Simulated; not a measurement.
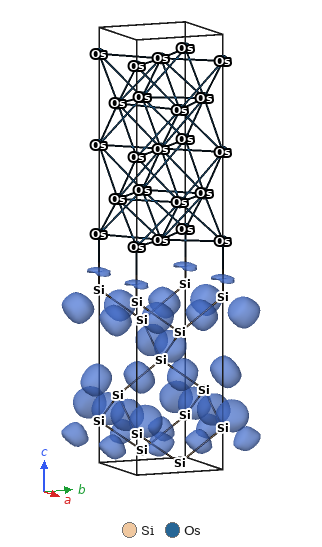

*Si3Os5 (interface cell). Isosurface of the ELF at 0.8 (blue), seen slightly off an axis. Only the valence region is drawn (cores and ρ < 0.01 e/Å³ removed). Sticks mark near contacts.*

Computed without spin polarisation.

All numbers below come from an electronic-structure code, DFT PBEsol, scalar-relativistic, plane waves, PAW.

Core electrons are frozen (PAW), and the valence fields are smoothed inside the atomic spheres.

```xyz
16
Lattice="3.8417 0.0000 0.0000 0.0000 3.8417 0.0000 0.0000 0.0000 17.9520" Properties=species:S:1:pos:R:3 pbc="T T T"
Si    0.0000    1.9209    0.3955
Si    0.0000    0.0000    1.7160
Si    1.9209    0.0000    3.0409
Si    1.9209    1.9209    4.3927
Si    0.0000    1.9209    5.7723
Si    0.0000    0.0000    7.1377
Os    1.9209    1.9209    9.3387
Os    0.0000    0.0000    9.4162
Os    0.0000    1.9209   11.1380
Os    1.9209    0.0000   11.1322
Os    1.9209    1.9209   13.0973
Os    0.0000    0.0000   13.1075
Os    0.0000    1.9209   14.9564
Os    1.9209    0.0000   15.0722
Os    1.9209    1.9209   16.8200
Os    0.0000    0.0000   16.8607
```

Question: What do the ELF domains correspond to?

Answer: The surface consists of ten regions between bonded Si–Si atoms and one lobe of the valence shell of Si pointing towards Os (polar bonds), counted in one cell of 16 atoms. Any copies at cell faces, edges or corners count once.

Values along the shortest contacts:
Si–Os (2.28 Å): the ELF peaks at about 0.85 in the valence shell of Si, 0.8 Å from its nucleus, and is about 0.55 at the midpoint. Si–Si (2.33 Å): the ELF peaks at about 0.90 between the atoms.

Question: Metal or insulator at this level of theory?

Answer: It is gapless in this calculation (a metal or semimetal).

Timing: the PBEsol cell relaxation behind this (16 atoms in its input) took 6.7 min of wall time on 4 threads of Arm Neoverse V2, with a peak memory of 1.6 GiB. Launch command: `dft run input.yaml --threads 4 --pin off --max-ram 10240MiB --backend cpu --events-out ev --progress --plain --runs-dir out`. The host was shared, so the time is rough. The program was a development build.
